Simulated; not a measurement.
# Ge_Ga in GaN (P6_3mc), charge 0, part 2 of 2

How does the lattice of GaN (P6_3mc) respond to Ge_Ga at charge 0, and which states lie at the filling edge? The model is a cell of 72 host atoms with 1 Ga taken out and 1 Ge put in.

Plane-wave PAW DFT, r2SCAN; relaxation and single points of a defect supercell.

So far: Set-up; Relaxing the atoms, r2SCAN.

**2. Relaxing the atoms, r2SCAN (continued)**

Level of this step: plane-wave PAW DFT, r2SCAN; relaxation of all atoms of a defect supercell; PAW set soft_1.

The steps of the relaxation:

```csv
step,energy less that of the first step (eV),largest force component (eV/Å)
1,0.0000,1.3343
2,-1.3074,0.8346
3,-1.6326,0.4385
4,-1.7521,0.0804
5,-1.7541,0.0208
6,-1.7542,0.0034
```

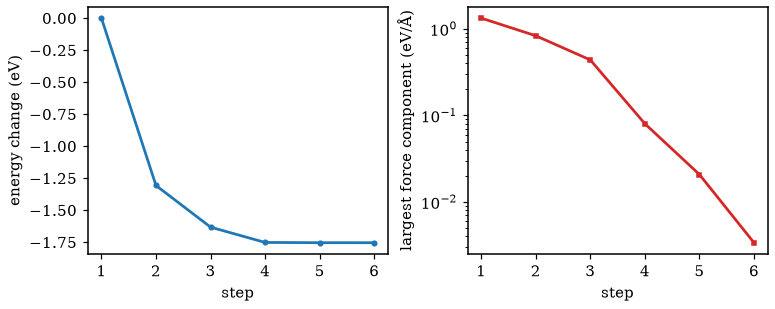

Energy and largest force along the relaxation.

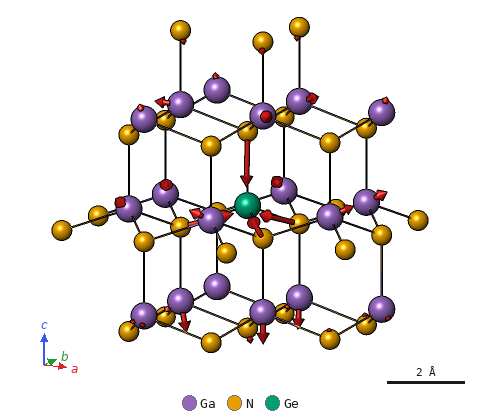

Displacements in the relaxation from the typed sites near the centre, exaggerated, the mean shift taken out; the longest in the cell stands for 0.06 Å.

The atoms that moved most (Å, from the sites as typed, ahead of the random displacement, the mean shift of all atoms taken out):

```csv
atom,dx,dy,dz,length
N11,0.046,0.027,0.015,0.056
N40,-0.002,0.000,-0.054,0.054
N43,-0.001,-0.052,0.014,0.053
N35,-0.043,0.024,0.013,0.051
Ga33,0.001,0.000,-0.024,0.024
Ga9,0.005,0.001,-0.023,0.024
Ga41,0.001,-0.003,-0.024,0.024
Ga10,-0.013,0.014,0.008,0.021
```

The largest force component ends at 0.0034 eV/Å, within the tolerance of 0.02 eV/Å. The energy fell by 1.75 eV, counted from the randomly displaced start.

Neighbours of Ge34 at the end:

```csv
atom,distance (Å)
N11,1.891
N43,1.892
N35,1.894
N40,1.899
Ga45,3.189
Ga37,3.189
Ga13,3.190
Ga58,3.194
Ga9,3.194
Ga66,3.195
Ga41,3.195
Ga26,3.195
Ga2,3.196
Ga33,3.197
Ga42,3.198
Ga10,3.198
```

**3. Single point on the relaxed structure**

Defect states can disperse in a cell of this size, so the energy is taken again at a 2×2×2 shifted mesh, on the relaxed structure. This run also reports how far each state near the gap is spread, and the spin density at the nuclei.

The sampling is now a 2×2×2 shifted mesh.

The input, q0_M1.point/input.yaml:

```yaml
crystal:
  checkpoint: "../q0_M1.relax.run"
  host: checkpoint
basis:
  ecutwfc: 500
  xc_grid: 2
hamiltonian:
  xc: r2scan
  pseudopotentials: { kind: paw, paw: { folder: soft_1 } }
kpoints:
  mp_grid: { grid: [2, 2, 2], shift: [0.5, 0.5, 0.5] }
magnetization:
  spin_polarized: true
  initial_magnetization: 1
  spin_locking: { lock_magnetization: hard }
scf:
  occupations: { method: fermi_dirac, width: 0.01 }
  max_iter: 60
output:
  forces: true
  eigenvalues: true
  charged_corrections:
    epsilon: [5.83, 5.83, 6.02]
    static_epsilon: [10.1, 10.1, 11.19]
    defect_position: [0.444444, 0.555556, 0.499553]
  eigenstates: { localisation: true }
  populations: true
  efg: {}
checkpoint:
  read: "../q0_M1.relax.run"
  write: "../q0_M1.point.run"
  compress: false
  write_wavefunctions: false
  write_every: 100000
```

Started as:

```bash
dft run input.yaml --threads 4 --pin off --max-ram 15073MiB --backend cpu --events-out ev --progress --plain --runs-dir out
```

Numbers of over 12 decimals in the logs are rounded to 6 here.

The log of the run:

```text
[...]
crystal.checkpoint: the structure is that of <dir>, a `relax` run, at its step 6: its result, under r2scan at a charge of 0 e; 72 atoms read, 0 with a starting moment; crystal.structure_sha256 for this input is
[...]
Crystal: 72 atoms, lattice volume = 818.845 Å³
Basis set: ecut = 500 eV, 20899 PW (Γ), exchange–correlation on 144×144×160 points (8 copies of the dense FFT grid, shifted against one another)
Bands: 397, of which v1, the nominal top of the filled ones, is band 325 counted from 1 (324 counted from 0)
Symmetry: 1 space group operations
[...]
k-points: 4 of 8 (time reversal used)
[...]
Stability of the state it starts from, as read at its close in the collinear treatment: not read, because the mixer in use, unlike msr1, does not test its closes by its own steps (another_mixer); its run was given moments
Starting moments: Σ|m| = 1 μB on 72 of 72 sites; this step starts from the density that it was given
[...]
SCF iter  10: F=-150860.032155 eV  HF=-150860.032155 eV  |F-HF|=7.71e-9  |Δ(HF+E_count)|=   2.69e-8  Δρ=1.26e-6 (↑1.24e-6 ↓1.26e-6)  dr2=2.58e-8  dr2_τ=1.65e-10  dr2_m=3.62e-10  M=1.000 μB ∫|m|=1.091 μB  ethr=1.14e-11  ⟨swp⟩=3.0  Hψ=7685  notcnv=0
SCF 1 converged in 10 iterations: F = -150860.032155 eV  dr2 = 2.58e-8
[...]
this state was not tested for a lower state beside it, because the mixer in use, unlike msr1, does not test its closes by its own steps (another_mixer; see scf.mixing.algorithm and scf.lower_state_search)
SCF converged after 10 iterations
Magnetization: 1.0000 μB (325.0000 up, 324.0000 down)
Absolute magnetization: 1.0437 μB (∫|ρ↑−ρ↓|, with the PAW one-centre terms)
[...]
Per-site moments (μB) at R_I (Å): [(0.00136602, 0.800987), (0.00225563, 0.799314), (0.014113, 0.799314), [... 69 left out ...]
Free energy (F): -150860.032155 eV
[...]
Internal energy: -150860.032155 eV  (E = F + TS)
E sigma→0 (E₀):  -150860.032155 eV
Fermi energy:    12.958312 (↑ 13.557951, ↓ 11.043217) eV
[...]
--- Forces (eV/Å), atoms counted from 1 ---
  atom   1  Ga    -0.01773124     0.00099578     0.00261219
  atom   2  Ga     0.00129865    -0.00852060     0.00247624
  [... 8 atoms left out ...]
  atom  11  N      0.04186266     0.02145003     0.00834370
  [... 1 atom left out ...]
  atom  13  Ga    -0.03986030    -0.01358758     0.00638071
  [... 12 atoms left out ...]
  atom  26  Ga     0.00567919    -0.03015952     0.01322341
  [... 6 atoms left out ...]
  atom  33  Ga    -0.01441038     0.01304445    -0.01537388
  atom  34  Ge    -0.00297465    -0.00579753    -0.00738994
  atom  35  N     -0.07068533     0.04358315     0.02576650
  [... 1 atom left out ...]
  atom  37  Ga     0.00834361    -0.00116477     0.01474673
  [... 2 atoms left out ...]
  atom  40  N      0.02381199    -0.00052876    -0.08112628
  [... 2 atoms left out ...]
  atom  43  N      0.00989982    -0.06133624     0.02676155
  [... 14 atoms left out ...]
  atom  58  Ga     0.04264051     0.01616984     0.00959749
  [... 14 atoms left out ...]
  max |Σ_I F_I| component: 1.05e-2 eV/Å
--- PAW observables at the nuclei: V_zz in 10²¹ V/m², potentials from the cell's mean, atoms counted from 1 ---
  [... 20 lines on atoms farther from the defect left out ...]
  atom  11  N  V_zz =    +2.466981   η = 0.0180   by run symmetry: allowed
            electrostatic potential = -517.523955 V   contact ρ = 1413.257789 e/Å³   contact ρ_s (e/Å³): all electrons +0.924414, valence +0.907108
  [... 2 lines on atoms farther from the defect left out ...]
  atom  13  Ga V_zz =    +2.742372   η = 0.2592   by run symmetry: allowed
[...]
atom  26  Ga V_zz =    +2.731851   η = 0.2722   by run symmetry: allowed
[...]
atom  33  Ga V_zz =    +3.686174   η = 0.1484   by run symmetry: allowed
[...]
atom  34  Ge V_zz =    +0.530627   η = 0.3954   by run symmetry: allowed
[...]
atom  35  N  V_zz =    +2.565475   η = 0.0187   by run symmetry: allowed
[...]
atom  37  Ga V_zz =    +2.915185   η = 0.2895   by run symmetry: allowed
[...]
atom  40  N  V_zz =    +2.665355   η = 0.0280   by run symmetry: allowed
[...]
atom  43  N  V_zz =    +2.479078   η = 0.0167   by run symmetry: allowed
[...]
atom  58  Ga V_zz =    +2.683794   η = 0.2748   by run symmetry: allowed
[...]
--- Band table (eV; the first three rows and the last of 8) ---
[...]
[... further k-points left out ...]
--- Löwdin populations: 72 sites ---
  site symbol       q [e]    m [muB]
     0     Ga     12.1557     0.0078
     1     Ga     12.1618     0.0123
  [... 8 atoms left out ...]
    10      N      5.7922     0.0272
  [... 1 atom left out ...]
    12     Ga     12.1610     0.0114
  [... 12 atoms left out ...]
    25     Ga     12.1626     0.0133
  [... 6 atoms left out ...]
    32     Ga     12.1616     0.0117
    33     Ge     12.8445     0.0243
    34      N      5.7925     0.0291
  [... 1 atom left out ...]
    36     Ga     12.1612     0.0113
  [... 2 atoms left out ...]
    39      N      5.7956     0.0267
  [... 2 atoms left out ...]
    42      N      5.7922     0.0275
  [... 14 atoms left out ...]
    57     Ga     12.1627     0.0133
  [... 14 atoms left out ...]
  spilling = 0.001792 (of n_electrons = 649.000000)
```

Elapsed: 5.4 min, on 4 threads of Arm Neoverse V2, shared host; peak memory 8.1 GiB.

Under r2SCAN at a 2×2×2 shifted mesh the largest force component on this structure is 0.08 eV/Å.

States next to the filling edge at the first k-point, on the run's own zero (eigenstates.tsv). The participation number counts the atoms that a state is spread over, of 72; bands count from 0.

```csv
spin,band,energy (eV),occupation,participation,largest share on,share
down,318,8.836,1.00,36.9,N15,0.05
down,319,8.896,1.00,40.9,N39,0.05
down,320,8.906,1.00,46.0,N47,0.04
down,321,8.957,1.00,41.5,N63,0.04
down,322,9.163,1.00,45.7,N55,0.03
down,323,9.216,1.00,43.8,N55,0.04
down,324,13.298,0.00,64.8,Ge34,0.03
down,325,14.025,0.00,46.7,Ge34,0.07
down,326,14.152,0.00,60.5,N27,0.03
down,327,14.314,0.00,57.7,Ge34,0.04
down,328,14.378,0.00,65.2,Ge34,0.03
up,319,8.869,1.00,40.8,N39,0.05
up,320,8.879,1.00,45.8,N47,0.04
up,321,8.931,1.00,41.4,N63,0.04
up,322,9.136,1.00,45.5,N55,0.03
up,323,9.190,1.00,43.6,N55,0.04
up,324,13.235,1.00,63.2,Ge34,0.03
up,325,13.957,0.00,45.3,Ge34,0.07
up,326,14.100,0.00,60.3,N27,0.03
up,327,14.266,0.00,56.5,Ge34,0.04
up,328,14.335,0.00,64.5,Ge34,0.04
up,329,14.445,0.00,66.2,N68,0.02
```

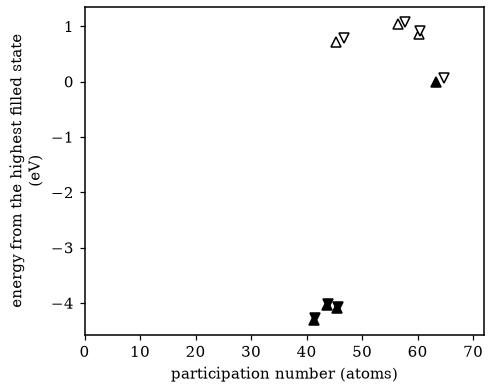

States next to the filling edge at the first k-point: energy against spread. Filled marks are occupied, open marks empty; triangles up and down are the spins.

Valence electrons by atom (Löwdin), nearest atoms first, with the excess over far atoms of the same element, which can also hold differences between inequivalent host sites (the log counts sites from 0):

```csv
atom,distance from the centre (Å),electrons,excess
Ge34,0.01,12.844,-
N35,1.89,5.793,-0.028
N11,1.89,5.792,-0.028
N43,1.90,5.792,-0.028
N40,1.90,5.796,-0.025
Ga37,3.19,12.161,0.004
Ga26,3.19,12.163,0.005
Ga58,3.19,12.163,0.006
```

The atoms' spheres hold 0.61 of the 1 μB, none over 0.03 μB.

Isotropic hyperfine couplings from the contact spin densities (Fermi contact term with core polarisation, no dipolar part), the largest:

```csv
atom,isotope,distance from the centre (Å),contact spin density (e/Å³),A (MHz)
Ga26,69Ga,3.19,0.896,142.8
Ga42,69Ga,3.20,0.893,142.3
Ga58,69Ga,3.19,0.891,142.1
Ga10,69Ga,3.20,0.887,141.4
Ga66,69Ga,3.20,0.791,126.1
Ga2,69Ga,3.19,0.790,125.9
Ga33,69Ga,3.19,0.739,117.8
Ga37,69Ga,3.19,0.726,115.7
Ga13,69Ga,3.19,0.719,114.6
Ga45,69Ga,3.19,0.714,113.9
```

**4. Summary of results**

```json
{"charge": "0", "total moment": "1.00 μB, locked in the input", "energy gained in the first finished relaxation of this state as set up": "1.75 eV, from the randomly displaced start", "largest displacement from the ideal sites": "0.06 Å", "neighbours of Ge34": "N 1.89, N 1.89, N 1.89, N 1.90, Ga 3.19, Ga 3.19, Ga 3.19, Ga 3.19, Ga 3.19, Ga 3.19, Ga 3.19, Ga 3.20, Ga 3.20, Ga 3.20 Å", "move of Ge34 off its site": "0.00 Å", "states at the filling edge": "highest filled above lowest empty"}
```

**Reading.** At charge 0 the cell relaxes by 1.75 eV from its start (a figure that depends in part on that start) in its first finished relaxation; after the last one (r2SCAN) atoms stand up to 0.06 Å from the ideal sites. The energy fell by 1.754 eV from the randomly displaced start; against the sites as typed, N11 ends farthest off, by 0.06 Å, once the mean shift is taken out. Under r2SCAN at a 2×2×2 shifted mesh, the highest filled level lies above the lowest empty one, over k-points or spin channels, under a smearing of 0.01 eV. Under r2SCAN the spin or a carrier reads as spread out; as far as it is, those hyperfine couplings shrink as the cell grows and aren't those of a centre alone. Limits: r2SCAN makes the gap too small and tends to spread out bound carriers.

[Logs are printed without paths, hosts, clocks, repeated set-up lines and the standing remarks that a program may print on its own settings, such as how far it seeks lower states.]

[Hosts, paths, dates, database ids (printed as entryN), source tags and the programs' standing remarks are cut or masked in the printed files.]

[A defect's name tells the site on which it was built; relaxed atoms can leave that site.]

[For some hosts the program warned that the k-mesh of the response run may be too coarse for force constants and the static dielectric constant; such warnings are not shown here.]
